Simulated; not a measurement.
# AlPH3 (doublet): PBE, r2SCAN, PBE0, B3LYP, wB97M-V, B2PLYP, RPA-PBE over vertical spin and charge gaps, cc-pVTZ

How well do these functionals follow the top wave-function level for AlPH3 (doublet) over vertical spin and charge gaps?

Computed with an electronic-structure code, Gaussian basis. Level: cc-pVTZ, all electrons in the functionals, frozen cores in the correlation of double hybrids and RPA.

The runs, in order: PBE, r2SCAN, PBE0, B3LYP, wB97M-V, B2PLYP, RPA-PBE, at charge 0, doublet; charge 0, quartet; charge 1, singlet; charge 1, triplet.

9 further runs of the same task are left out: 4 for a known fault of the program, 5 set aside as unsound or not needed.

### 1 What is computed

The geometry is a PBE0/def2-TZVP stationary point (not a proven minimum).

5 atoms, charge 0, spin multiplicity 2.

Atoms are counted from 1 here; the program's logs count them from 0.

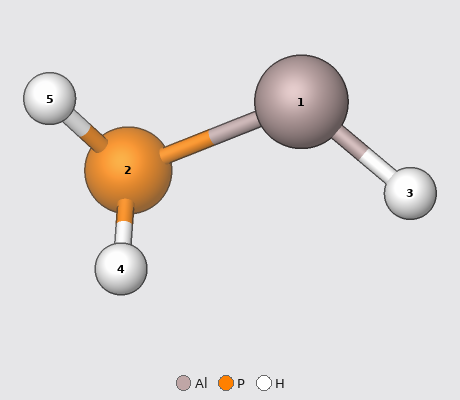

The geometry (aluminium light grey, phosphorus orange, hydrogen white); atoms are numbered from 1 in the order of the file.

Geometry (Å):

```xyz
5

Al    0.0423   -0.1196    1.2542
P    -0.0905    0.0684   -1.0795
H    -0.0527    1.2620    2.0668
H     1.0351    0.9397   -1.1140
H     0.6648   -1.1014   -1.3537
```

No dispersion term is added; wB97M-V holds VV10 nonlocal correlation. B3LYP takes the VWN-RPA correlation.

The geometry shown and the zero of energy belong to the point charge 0, doublet. The yardstick, UCCSDT(Q), and other wave-function levels (R restricted, U unrestricted, valence and pair active spaces) come from earlier runs.

### 2 PBE, charge 0, doublet

The input, in.yaml:

```yaml
crystal:
  periodic: [false, false, false]
  atoms:
    - {symbol: Al, position_ang: [0.042298, -0.119616, 1.254150]}
    - {symbol: P, position_ang: [-0.090450, 0.068392, -1.079457]}
    - {symbol: H, position_ang: [-0.052697, 1.261982, 2.066825]}
    - {symbol: H, position_ang: [1.035122, 0.939745, -1.114035]}
    - {symbol: H, position_ang: [0.664801, -1.101382, -1.353659]}
basis:
  gaussian: {orbitals: cc-pVTZ}
magnetization: {spin_polarized: true, initial_magnetization: 1}
hamiltonian: {xc: {name: PBE}}
output: {orbitals: {seedname: orbitals}}
```

On the command line:

```sh
$ dft run in.yaml --threads 2 --pin off --events-out ev --progress --plain --max-ram 24576MiB --backend cuda --devices 0, --max-vram 18GiB
```

Output, shortened:

```text
Functional definition: PBE
  name "PBE"
  cite "Perdew, Burke & Ernzerhof, Phys. Rev. Lett. 77, 3865 (1996) doi:10.1103/PhysRevLett.77.3865"
  parent pbe
[...]
718 factors; their error is unknown
[...]
mean field -15925.70746441 eV, -585.2589544849 hartree, gradient 2.3e-5 eV, S^2 0.751966; 0 other end points of the search recorded, 0 dependent functions left out
reference -15925.70750446 eV, -585.2589559565 hartree; 16, 15 occupied and 94, 95 virtual orbitals, 718 factors
Total energy: -15925.70750446 eV, -585.2589559565 hartree
```

Run time: 9 s. Hardware: 1 × H100 (card shared with other runs) with 2 threads of AMD EPYC 7R13, shared host; peak host memory 0.75 GiB.

From the report: ⟨S²⟩ of the determinant 0.752 (pure doublet: 0.75).

### 3 PBE, charge 0, quartet

Edit in.yaml of step 2 so:

```diff
@@ -10,3 +10,3 @@
   gaussian: {orbitals: cc-pVTZ}
-magnetization: {spin_polarized: true, initial_magnetization: 1}
+magnetization: {spin_polarized: true, initial_magnetization: 3}
 hamiltonian: {xc: {name: PBE}}
```

Launched as before.

Output, shortened:

```text
Functional definition: PBE
  name "PBE"
  cite "Perdew, Burke & Ernzerhof, Phys. Rev. Lett. 77, 3865 (1996) doi:10.1103/PhysRevLett.77.3865"
  parent pbe
[...]
718 factors; their error is unknown
[...]
mean field -15922.11705600 eV, -585.1270094095 hartree, gradient 2.7e-5 eV, S^2 3.754982; 2 other end points of the search recorded, 0 dependent functions left out
reference -15922.11709859 eV, -585.1270109747 hartree; 17, 14 occupied and 93, 96 virtual orbitals, 718 factors
Total energy: -15922.11709859 eV, -585.1270109747 hartree
```

It took 11 s on 1 × H100 (card shared with other runs) with 2 threads of AMD EPYC 7R13, shared host; peak host memory 0.75 GiB.

From the report: ⟨S²⟩ of the determinant 3.755 (pure quartet: 3.75).

From charge 0, doublet: +82.8 kcal/mol.

### 4 PBE, charge 1, singlet

Edit in.yaml of step 3 so:

```diff
@@ -10,3 +10,4 @@
   gaussian: {orbitals: cc-pVTZ}
-magnetization: {spin_polarized: true, initial_magnetization: 3}
+total_charge: 1
+magnetization: {spin_polarized: true, initial_magnetization: 0}
 hamiltonian: {xc: {name: PBE}}
```

On the command line:

```sh
$ dft run in.yaml --threads 1 --pin off --events-out ev --progress --plain --max-ram 4096MiB --backend cpu
```

Output, shortened:

```text
Functional definition: PBE
  name "PBE"
  cite "Perdew, Burke & Ernzerhof, Phys. Rev. Lett. 77, 3865 (1996) doi:10.1103/PhysRevLett.77.3865"
  parent pbe
[...]
718 factors; their error is unknown
[...]
mean field -15918.23831504 eV, -584.9844683081 hartree, gradient 2.3e-5 eV, S^2 0.000000; 1 other end points of the search recorded, 0 dependent functions left out
reference -15918.23835418 eV, -584.9844697466 hartree; 15, 15 occupied and 95, 95 virtual orbitals, 718 factors
Total energy: -15918.23835418 eV, -584.9844697466 hartree
```

Wall time 2.2 s (1 thread of AMD EPYC 7R13, shared host).

From the report: ⟨S²⟩ of the determinant 0.000 (pure singlet: 0.00).

From charge 0, doublet: +172.2 kcal/mol.

### 5 PBE, charge 1, triplet

Edit in.yaml of step 4 so:

```diff
@@ -11,3 +11,3 @@
 total_charge: 1
-magnetization: {spin_polarized: true, initial_magnetization: 0}
+magnetization: {spin_polarized: true, initial_magnetization: 2}
 hamiltonian: {xc: {name: PBE}}
```

On the command line:

```sh
$ dft run in.yaml --threads 2 --pin off --events-out ev --progress --plain --max-ram 24576MiB --backend cuda --devices 0, --max-vram 18GiB
```

Output, shortened:

```text
Functional definition: PBE
  name "PBE"
  cite "Perdew, Burke & Ernzerhof, Phys. Rev. Lett. 77, 3865 (1996) doi:10.1103/PhysRevLett.77.3865"
  parent pbe
[...]
718 factors; their error is unknown
[...]
mean field -15916.41849950 eV, -584.9175913207 hartree, gradient 9.8e-6 eV, S^2 2.007310; 1 other end points of the search recorded, 0 dependent functions left out
reference -15916.41853933 eV, -584.9175927845 hartree; 16, 14 occupied and 94, 96 virtual orbitals, 718 factors
Total energy: -15916.41853933 eV, -584.9175927845 hartree
```

Wall time 7 s (1 × H100 (card shared with other runs) with 2 threads of AMD EPYC 7R13, shared host); peak host memory 0.75 GiB.

From the report: ⟨S²⟩ of the determinant 2.007 (pure triplet: 2.00).

From charge 0, doublet: +214.2 kcal/mol.

### 6 r2SCAN, charge 0, doublet

Edit in.yaml of step 5 so:

```diff
@@ -10,5 +10,3 @@
   gaussian: {orbitals: cc-pVTZ}
-total_charge: 1
-magnetization: {spin_polarized: true, initial_magnetization: 2}
-hamiltonian: {xc: {name: PBE}}
-output: {orbitals: {seedname: orbitals}}
+magnetization: {spin_polarized: true, initial_magnetization: 1}
+hamiltonian: {xc: {name: r2SCAN}}
```

Launched as before.

Output, shortened:

```text
Functional definition: r2SCAN
  name "r2SCAN"
  cite "Furness, Kaplan, Ning, Perdew & Sun, J. Phys. Chem. Lett. 11, 8208 (2020) doi:10.1021/acs.jpclett.0c02405"
  cite "Furness, Kaplan, Ning, Perdew & Sun, J. Phys. Chem. Lett. 11, 9248 (2020) doi:10.1021/acs.jpclett.0c03077"
  parent r2scan
[...]
718 factors; their error is unknown
[...]
mean field -15932.45012281 eV, -585.5067426106 hartree, gradient 2.7e-5 eV, S^2 0.754049; 0 other end points of the search recorded, 0 dependent functions left out
reference -15932.45013786 eV, -585.5067431640 hartree; 16, 15 occupied and 94, 95 virtual orbitals, 718 factors
Total energy: -15932.45013786 eV, -585.5067431640 hartree
```

Wall time 8 s (1 × H100 (card shared with other runs) with 2 threads of AMD EPYC 7R13, shared host); peak host memory 0.77 GiB.

From the report: ⟨S²⟩ of the determinant 0.754 (pure doublet: 0.75).

### 7 r2SCAN, charge 0, quartet

Edit in.yaml of step 6 so:

```diff
@@ -10,3 +10,4 @@
   gaussian: {orbitals: cc-pVTZ}
-magnetization: {spin_polarized: true, initial_magnetization: 1}
+magnetization: {spin_polarized: true, initial_magnetization: 3}
 hamiltonian: {xc: {name: r2SCAN}}
+output: {forces: true}
```

The command is unchanged.

Output:

```text
Functional definition: r2SCAN
  name "r2SCAN"
  cite "Furness, Kaplan, Ning, Perdew & Sun, J. Phys. Chem. Lett. 11, 8208 (2020) doi:10.1021/acs.jpclett.0c02405"
  cite "Furness, Kaplan, Ning, Perdew & Sun, J. Phys. Chem. Lett. 11, 9248 (2020) doi:10.1021/acs.jpclett.0c03077"
  parent r2scan
  parameter k0 = 0.174
  parameter k1 = 0.065
  parameter a1 = 4.9479
  exchange = r2scan_x(k0 = k0, k1 = k1, a1 = a1)
  correlation = r2scan_c
718 factors; their error is unknown
mean field evaluation 1: about -15927.6254 eV, gradient 1.1e1 eV
mean field evaluation 2: about -15924.3943 eV, gradient 1.9e1 eV
mean field evaluation 4: about -15928.9074 eV, gradient 1.1e0 eV
mean field evaluation 8: about -15928.9268 eV, gradient 1.3e-1 eV
mean field evaluation 16: about -15928.9099 eV, gradient 4.6e-4 eV
mean field -15928.90985886 eV, -585.3766403101 hartree, gradient 6.7e-5 eV, S^2 3.760335; 1 other end points of the search recorded, 0 dependent functions left out
the calculation of the forces begins
reference -15928.90987430 eV, -585.3766408775 hartree; 17, 14 occupied and 93, 96 virtual orbitals, 718 factors
Total energy: -15928.90987430 eV, -585.3766408775 hartree
Atom 0 at     0.042298    -0.119616     1.254150 Å, force    -0.303718    -1.099789     1.768036 eV/Å
Atom 1 at    -0.090450     0.068392    -1.079457 Å, force     0.289276     0.525095    -0.537245 eV/Å
Atom 2 at    -0.052697     1.261982     2.066825 Å, force    -0.032277     0.478437    -0.233550 eV/Å
Atom 3 at     1.035122     0.939745    -1.114035 Å, force     0.008747     0.099949    -0.793191 eV/Å
Atom 4 at     0.664801    -1.101382    -1.353659 Å, force     0.037972    -0.003692    -0.204051 eV/Å
Dipole moment:     0.094682     0.053906    -0.680119 e Å
```

Run time: 13 s. Hardware: 1 × H100 (card shared with other runs) with 2 threads of AMD EPYC 7R13, shared host; peak host memory 0.77 GiB.

From the report: ⟨S²⟩ of the determinant 3.760 (pure quartet: 3.75).

From charge 0, doublet: +81.6 kcal/mol.

### 8 r2SCAN, charge 1, singlet

Edit in.yaml of step 7 so:

```diff
@@ -10,4 +10,4 @@
   gaussian: {orbitals: cc-pVTZ}
-magnetization: {spin_polarized: true, initial_magnetization: 3}
+total_charge: 1
+magnetization: {spin_polarized: true, initial_magnetization: 0}
 hamiltonian: {xc: {name: r2SCAN}}
-output: {forces: true}
```

On the command line:

```sh
$ dft run in.yaml --threads 1 --pin off --events-out ev --progress --plain --max-ram 4096MiB --backend cpu
```

Output, shortened:

```text
Functional definition: r2SCAN
  name "r2SCAN"
  cite "Furness, Kaplan, Ning, Perdew & Sun, J. Phys. Chem. Lett. 11, 8208 (2020) doi:10.1021/acs.jpclett.0c02405"
  cite "Furness, Kaplan, Ning, Perdew & Sun, J. Phys. Chem. Lett. 11, 9248 (2020) doi:10.1021/acs.jpclett.0c03077"
  parent r2scan
[...]
718 factors; their error is unknown
[...]
mean field -15924.80667120 eV, -585.2258509448 hartree, gradient 1.7e-5 eV, S^2 0.000000; 1 other end points of the search recorded, 0 dependent functions left out
reference -15924.80668683 eV, -585.2258515192 hartree; 15, 15 occupied and 95, 95 virtual orbitals, 718 factors
Total energy: -15924.80668683 eV, -585.2258515192 hartree
```

It took 10 s on 1 thread of AMD EPYC 7R13, shared host.

From the report: ⟨S²⟩ of the determinant 0.000 (pure singlet: 0.00).

From charge 0, doublet: +176.3 kcal/mol.

### 9 r2SCAN, charge 1, triplet

Edit in.yaml of step 8 so:

```diff
@@ -11,3 +11,3 @@
 total_charge: 1
-magnetization: {spin_polarized: true, initial_magnetization: 0}
+magnetization: {spin_polarized: true, initial_magnetization: 2}
 hamiltonian: {xc: {name: r2SCAN}}
```

On the command line:

```sh
$ dft run in.yaml --threads 2 --pin off --events-out ev --progress --plain --max-ram 24576MiB --backend cuda --devices 0, --max-vram 18GiB
```

Output, shortened:

```text
Functional definition: r2SCAN
  name "r2SCAN"
  cite "Furness, Kaplan, Ning, Perdew & Sun, J. Phys. Chem. Lett. 11, 8208 (2020) doi:10.1021/acs.jpclett.0c02405"
  cite "Furness, Kaplan, Ning, Perdew & Sun, J. Phys. Chem. Lett. 11, 9248 (2020) doi:10.1021/acs.jpclett.0c03077"
  parent r2scan
[...]
718 factors; their error is unknown
[...]
mean field -15923.14868802 eV, -585.1649211868 hartree, gradient 6.8e-5 eV, S^2 2.015618; 1 other end points of the search recorded, 0 dependent functions left out
reference -15923.14870348 eV, -585.1649217549 hartree; 16, 14 occupied and 94, 96 virtual orbitals, 718 factors
Total energy: -15923.14870348 eV, -585.1649217549 hartree
```

Run time: 9 s. Hardware: 1 × H100 (card shared with other runs) with 2 threads of AMD EPYC 7R13, shared host; peak host memory 0.77 GiB.

From the report: ⟨S²⟩ of the determinant 2.016 (pure triplet: 2.00).

From charge 0, doublet: +214.5 kcal/mol.

### 10 PBE0, charge 0, doublet

Edit in.yaml of step 9 so:

```diff
@@ -10,4 +10,4 @@
   gaussian: {orbitals: cc-pVTZ}
-total_charge: 1
-magnetization: {spin_polarized: true, initial_magnetization: 2}
-hamiltonian: {xc: {name: r2SCAN}}
+magnetization: {spin_polarized: true, initial_magnetization: 1}
+hamiltonian: {xc: {name: PBE0}}
+output: {orbitals: {seedname: orbitals}}
```

Launched as before.

Output, shortened:

```text
Functional definition: PBE0
  name "PBE0"
  cite "Adamo & Barone, J. Chem. Phys. 110, 6158 (1999) doi:10.1063/1.478522"
  cite "Perdew, Burke & Ernzerhof, Phys. Rev. Lett. 77, 3865 (1996) doi:10.1103/PhysRevLett.77.3865"
  parent pbe
[...]
749 factors; their error is unknown
[...]
mean field -15927.24078353 eV, -585.3153029233 hartree, gradient 4.6e-5 eV, S^2 0.752929; 0 other end points of the search recorded, 0 dependent functions left out
reference -15927.24081358 eV, -585.3153040274 hartree; 16, 15 occupied and 94, 95 virtual orbitals, 749 factors
Total energy: -15927.24081358 eV, -585.3153040274 hartree
```

Wall time 11 s (1 × H100 (card shared with other runs) with 2 threads of AMD EPYC 7R13, shared host); peak host memory 0.76 GiB.

From the report: ⟨S²⟩ of the determinant 0.753 (pure doublet: 0.75).

### 11 PBE0, charge 0, quartet

Edit in.yaml of step 10 so:

```diff
@@ -10,4 +10,4 @@
   gaussian: {orbitals: cc-pVTZ}
-magnetization: {spin_polarized: true, initial_magnetization: 1}
+magnetization: {spin_polarized: true, initial_magnetization: 3}
 hamiltonian: {xc: {name: PBE0}}
-output: {orbitals: {seedname: orbitals}}
+output: {forces: true, orbitals: {seedname: orbitals}}
```

Same command.

Output, shortened:

```text
Functional definition: PBE0
  name "PBE0"
  cite "Adamo & Barone, J. Chem. Phys. 110, 6158 (1999) doi:10.1063/1.478522"
  cite "Perdew, Burke & Ernzerhof, Phys. Rev. Lett. 77, 3865 (1996) doi:10.1103/PhysRevLett.77.3865"
  parent pbe
[...]
749 factors; their error is unknown
[...]
mean field -15923.58113576 eV, -585.1808133483 hartree, gradient 5.6e-5 eV, S^2 3.758453; 2 other end points of the search recorded, 0 dependent functions left out
[...]
Atom 1 at    -0.090450     0.068392    -1.079457 Å, force     0.304800     0.527518    -0.622608 eV/Å
Atom 2 at    -0.052697     1.261982     2.066825 Å, force    -0.038303     0.455871    -0.253704 eV/Å
Atom 3 at     1.035122     0.939745    -1.114035 Å, force    -0.006684     0.091486    -0.764476 eV/Å
Atom 4 at     0.664801    -1.101382    -1.353659 Å, force     0.021586    -0.002218    -0.209839 eV/Å
Dipole moment:     0.089224     0.064265    -0.697614 e Å
```

Run time: 9.5 s. Hardware: 1 × H100 (card shared with other runs) with 2 threads of AMD EPYC 7R13, shared host; peak host memory 0.77 GiB.

From the report: ⟨S²⟩ of the determinant 3.758 (pure quartet: 3.75).

From charge 0, doublet: +84.4 kcal/mol.

(Part 1 of 3 ends here.)
